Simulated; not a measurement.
Single-point calculation of SrZn$_{2}$As$_{2}$

System: SrZn$_{2}$As$_{2}$ (5 atoms in the cell).
Method: DFT LDA, scalar-relativistic, plane waves, PAW, no spin polarisation.

The structure derives from a Materials Project entry. It belongs to a series of runs on one base structure; here: the database's cell and atoms. Figures and captions count atoms from 1; the log counts them from 0 in places.

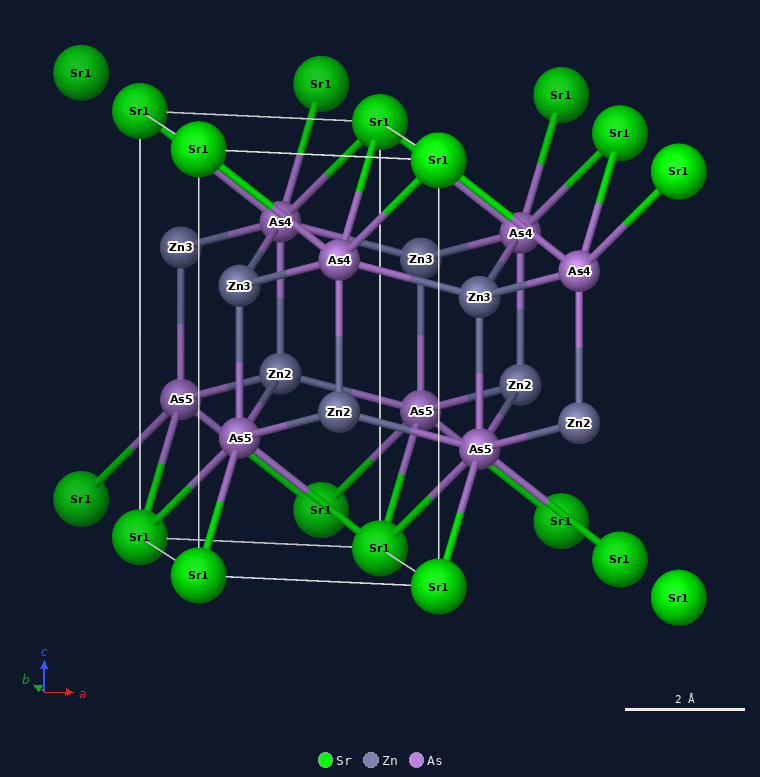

The structure (ball-and-stick view of the cell of the calculation, repeated 2 × 2 × 1, seen slightly off an axis; atoms are numbered from 1 in the order of the input). Near neighbours in the crystal (not all of them lie inside the picture): Sr has 6 As at 3.14 Å; Zn has 4 As at 2.54 to 2.59 Å; As has 3 Sr at 3.14 Å and 4 Zn at 2.54 to 2.59 Å.

Input file
```yaml
crystal:
  lattice:
    - [4.2158774965, 0.0, 0.0]
    - [-2.1079387482, 3.6510570112, 0.0]
    - [0.0, 0.0, 7.27099062]
  atoms:
    - { symbol: Sr, position: [0.0, 0.0, 0.0] }
    - { symbol: Zn, position: [0.66666667, 0.33333333, 0.37131616] }
    - { symbol: Zn, position: [0.33333333, 0.66666667, 0.62868384] }
    - { symbol: As, position: [0.66666667, 0.33333333, 0.72789612] }
    - { symbol: As, position: [0.33333333, 0.66666667, 0.27210388] }
basis:
  ecutwfc: 420
kpoints:
  mp_grid: { grid: [12, 12, 6] }
hamiltonian:
  xc: lda
scf:
  occupations: { method: gaussian, width: 0.01 }
output:
  forces: true
  stress: true
  eigenvalues: true
  populations: true
```

Hardware: 2 threads of Arm Neoverse V2, 24 GiB of memory available, shared host.

Run as:
```bash
dft run input.yaml --threads 2 --pin off --max-ram 5120MiB --backend cpu --events-out ev --progress --plain --runs-dir out
```

Log
```
Engine: dft, aarch64-unknown-linux-gnu
Pseudopotentials: kind: paw
Pseudopotential: Sr, paw, valence charge 10, recommended cutoff 420 eV (normal), Sr.paw
Pseudopotential: Zn, paw, valence charge 12, recommended cutoff 420 eV (normal), Zn.paw
Pseudopotential: As, paw, valence charge 15, recommended cutoff 420 eV (normal), As.paw
Functional definition: SPW92
  exchange = slater_x
  correlation = pw_c
Crystal: 5 atoms, lattice volume = 111.918 Å³
Basis set: ecut = 420 eV, 2155 PW (Γ)
Bands: 39, of which v1, the nominal top of the filled ones, is band 32 counted from 1 (31 counted from 0)
Symmetry: 12 space group operations
Space group: P-3m1 (ITA 164), of the structure as read, at distance tolerance 4.8e-5 Å
k-points: 100 of 864
Non-local potential: Sr, projectors of the file, l = 0: 3, l = 1: 2, l = 2: 2
Non-local potential: Zn, projectors of the file, l = 0: 2, l = 1: 2, l = 2: 3, l = 3: 1
Non-local potential: As, projectors of the file, l = 0: 2, l = 1: 2, l = 2: 3, l = 3: 1
PAW form: soft (Blöchl's): semilocal exchange-correlation on the pseudo side does not see the compensation charge
PAW frozen core: Sr, regenerated for the run's functional, and the local potential with it (the file was generated under x = pbe(κ = 0.804, μ = 0.2195149727645171), c = pbe(β = 0.06672455060314922))
PAW frozen core: Zn, regenerated for the run's functional, and the local potential with it (the file was generated under x = pbe(κ = 0.804, μ = 0.2195149727645171), c = pbe(β = 0.06672455060314922))
PAW frozen core: As, regenerated for the run's functional, and the local potential with it (the file was generated under x = pbe(κ = 0.804, μ = 0.2195149727645171), c = pbe(β = 0.06672455060314922))
PAW one-centre angular grid: Sr, 110 points (default); XC on 64 Gauss nodes
PAW one-centre angular grid: Zn, 590 points (default); XC on 64 Gauss nodes
PAW one-centre angular grid: As, 590 points (default); XC on 64 Gauss nodes
Initial density: superposition of atomic densities (neutral atoms: chi_scale 0, normalization atom), corrected by the library's trained network
Initial wavefunctions: pseudopotential atomic-orbital guess
Functional: x = slater, c = lda
SCF iter   1: F=—  HF=-19487.499418 eV  |F-HF|=—  |Δ(HF+E_count)|=         —  Δρ=5.32e-3  dr2=3.39e-2  ethr=1.77e-3  ⟨swp⟩=8.2  Hψ=18673  notcnv=0
preconditioner: auto → Resta (q_TF=auto, 2.486 Å⁻¹)  ε∞=5.2  [insulator: Δε(μ)=0.136 eV  Ē_g=11.159 eV  σ=0.010 eV  W_gap=1.00  n_scr=34 (ndim 8)  ℏωp=22.7 eV  f_vac=0.025  D(μ)=0.00/eV (n_scr^D=0)  ε∞_Penn≈5.2]
SCF iter   2: F=—  HF=-19487.494707 eV  |F-HF|=—  |Δ(HF+E_count)|=   4.71e-3  Δρ=2.49e-3  dr2=4.70e-3  ethr=5.30e-5  ⟨swp⟩=3.4  Hψ=7466  notcnv=0  defer=216
SCF iter   3: F=—  HF=-19487.494210 eV  |F-HF|=—  |Δ(HF+E_count)|=   4.97e-4  Δρ=1.23e-3  dr2=1.01e-3  ethr=7.34e-6  ⟨swp⟩=2.0  Hψ=5683  notcnv=0  defer=216
SCF iter   4: F=—  HF=-19487.494157 eV  |F-HF|=—  |Δ(HF+E_count)|=   5.27e-5  Δρ=5.47e-4  dr2=2.80e-4  ethr=1.58e-6  ⟨swp⟩=2.0  Hψ=5756  notcnv=0  defer=216
SCF iter   5: F=—  HF=-19487.494038 eV  |F-HF|=—  |Δ(HF+E_count)|=   1.19e-4  Δρ=1.31e-4  dr2=2.22e-5  ethr=4.37e-7  ⟨swp⟩=2.0  Hψ=5513  notcnv=0  defer=216
SCF iter   6: F=—  HF=-19487.494038 eV  |F-HF|=—  |Δ(HF+E_count)|=   5.48e-7  Δρ=2.39e-5  dr2=9.71e-7  ethr=3.46e-8  ⟨swp⟩=2.0  Hψ=6881  notcnv=0  defer=216
SCF iter   7: F=—  HF=-19487.494038 eV  |F-HF|=—  |Δ(HF+E_count)|=   1.15e-7  Δρ=8.78e-6  dr2=1.48e-7  ethr=1.52e-9  ⟨swp⟩=2.0  Hψ=6837  notcnv=0  defer=216
SCF iter   8: F=-19487.494038 eV  HF=-19487.494038 eV  |F-HF|=2.61e-9  |Δ(HF+E_count)|=   9.97e-8  Δρ=2.87e-6  dr2=1.32e-8  ethr=1.56e-10  ⟨swp⟩=9.8  Hψ=17080  notcnv=0
SCF 1 converged in 8 iterations: F = -19487.494038 eV  dr2 = 1.32e-8
  greatest PAW one-centre occupation: 0.999 electrons in one spin orbital (limit 2), on the As atom at site 4 (counted from 0), in its partial waves of l = 2
SCF converged after 8 iterations
Free energy (F): -19487.494038 eV
Harris-Foulkes:  -19487.494038 eV  (|F-HF|=2.61e-9)
Internal energy: -19487.494038 eV  (E = F + TS)
E sigma→0 (E₀):  -19487.494038 eV
Fermi energy:    9.049650 eV
--- Per-component energies (eV) ---
  E_band       = -526.936847
  E_kinetic    = 717.494013
  E_local      = -8260.024738  (includes V_loc(G=0)·N_el)
  E_nonlocal   = 107.272814
  E_hartree    = 3861.354253
  E_xc         = -601.522665
  E_vxc        = -429.349833  (∫ρ·V_xc dr)
  E_paw        = -9616.475145  (= ΣΔE_a)
  E_vpaw       = -385.035990  (= ΣTr[D̂ρ^β])
  E_aug_tail   = -0.000681  (compensation charges beyond the density's cutoff)
  E_ewald      = -5703.150767
  E_core_change = 7.558878  (= ΣΔE_core)
  E_smearing   = -0.000000  (= −TS)
  E_closure    = -0.000000  (closes the sum)
  Σ components = -19487.494038   (vs F -19487.494038, Δ=0.00e0)
--- Forces (eV/Å), atoms counted from 1 ---
  atom   1  Sr    -0.00000000     0.00000000     0.00000000
  atom   2  Zn     0.00000000     0.00000000    -0.01223575
  atom   3  Zn    -0.00000000    -0.00000000     0.01223575
  atom   4  As     0.00000000     0.00000000    -0.07283891
  atom   5  As     0.00000000    -0.00000000     0.07283891
  max |Σ_I F_I| component: 1.39e-17 eV/Å
--- Stress (GPa, compression-positive) ---
       -3.772969      -0.000000       0.000000
       -0.000000      -3.772969      -0.000000
       -0.000000      -0.000000      -3.871115
  P = ⅓ Tr σ = -3.8057 GPa (-38.057 kbar)
--- Band table (eV; the first three rows and the last of 100) ---
  k-point 0: bands = ["-26.2823", "-26.1798", "-26.1798", "-26.1797", "-26.1797", "-26.1665", "-26.1663", "-26.1657", "-26.1657", "-26.1654", "-26.1654", "-8.4704", "-8.2810", "-8.2810", "-2.9931", "-1.8483", "1.4450", "1.4450", "1.4921", "1.4921", "1.6922", "1.6922", "1.7203", "1.7678", "1.8820", "1.8820", "3.8077", "7.6482", "7.6482", "8.8329", "8.9635", "8.9635", "9.1451", "9.5245", "10.9238", "11.8652", "11.8652", "12.5030", "12.5030"]
  k-point 1: bands = ["-26.2823", "-26.1798", "-26.1798", "-26.1797", "-26.1797", "-26.1665", "-26.1663", "-26.1657", "-26.1657", "-26.1655", "-26.1655", "-8.4715", "-8.2810", "-8.2810", "-2.9392", "-1.9223", "1.4437", "1.4437", "1.4933", "1.4933", "1.6679", "1.6932", "1.6932", "1.7739", "1.8810", "1.8810", "4.0119", "7.7086", "7.7086", "8.0852", "8.8276", "8.8276", "9.1358", "10.1454", "11.1280", "11.9181", "11.9181", "12.5395", "12.5395"]
  k-point 2: bands = ["-26.2823", "-26.1799", "-26.1799", "-26.1796", "-26.1796", "-26.1665", "-26.1663", "-26.1657", "-26.1657", "-26.1655", "-26.1655", "-8.4736", "-8.2810", "-8.2810", "-2.8006", "-2.1004", "1.4411", "1.4411", "1.4956", "1.4956", "1.5887", "1.6951", "1.6951", "1.7764", "1.8790", "1.8790", "4.4823", "7.1885", "7.8823", "7.8823", "8.5220", "8.5220", "9.1490", "10.4488", "11.8604", "11.8604", "11.9064", "12.9681", "12.9681"]
  k-point 99: bands = ["-26.2849", "-26.1796", "-26.1795", "-26.1795", "-26.1728", "-26.1662", "-26.1662", "-26.1659", "-26.1656", "-26.1656", "-26.1535", "-8.4535", "-8.4535", "-8.3746", "-1.7345", "-1.7345", "1.5647", "1.5871", "1.5871", "1.6157", "1.6462", "1.6939", "1.6939", "1.8130", "1.9883", "1.9883", "3.8824", "3.8824", "5.2269", "6.1709", "7.0222", "7.0222", "10.8770", "10.8770", "13.2633", "13.5465", "13.5900", "13.5900", "14.6790"]
--- Löwdin populations: 5 sites ---
  site symbol       q [e]
     0     Sr      8.4324
     1     Zn     10.8281
     2     Zn     10.8281
     3     As     16.5817
     4     As     16.5817
  spilling = 0.011689 (of n_electrons = 64.000000)
```

File populations.tsv
```
# site	symbol	l	j	q
# orbitals = lowdin
# n_electrons = 64.000000
# spilling = 0.011689
0	Sr	0_4S	-	1.977159
0	Sr	0_5S	-	0.470461
0	Sr	1_4P	-	5.984796
1	Zn	0_4S	-	0.852221
1	Zn	2_3D	-	9.975843
2	Zn	0_4S	-	0.852221
2	Zn	2_3D	-	9.975843
3	As	0_4S	-	1.824345
3	As	1_4P	-	4.758039
3	As	2_3D	-	9.999304
4	As	0_4S	-	1.824345
4	As	1_4P	-	4.758039
4	As	2_3D	-	9.999304
```

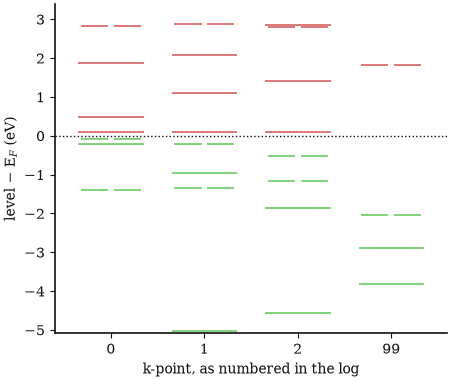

Kohn–Sham levels near the Fermi level (dotted) at the few k-points that the log prints; levels within 0.02 eV of each other stand side by side. Among these points the highest filled and lowest empty levels are 0.17 eV apart, which is the gap on the mesh.

Results in brief

| quantity | value |
| --- | --- |
| outcome | converged |
| space group (tolerance 0.01 Å) | P-3m1 (164) |
| electrons treated | 64 |
| free energy | −19487.4940 eV |
| Fermi energy | 9.050 eV |
| gap on the k-point mesh | 0.17 eV |
| pressure | −3.81 GPa |
| largest force (length of the vector) | 0.073 eV/Å |
| wall time | 13 s (CPU time 26 s) |
| peak memory | 0.58 GiB |
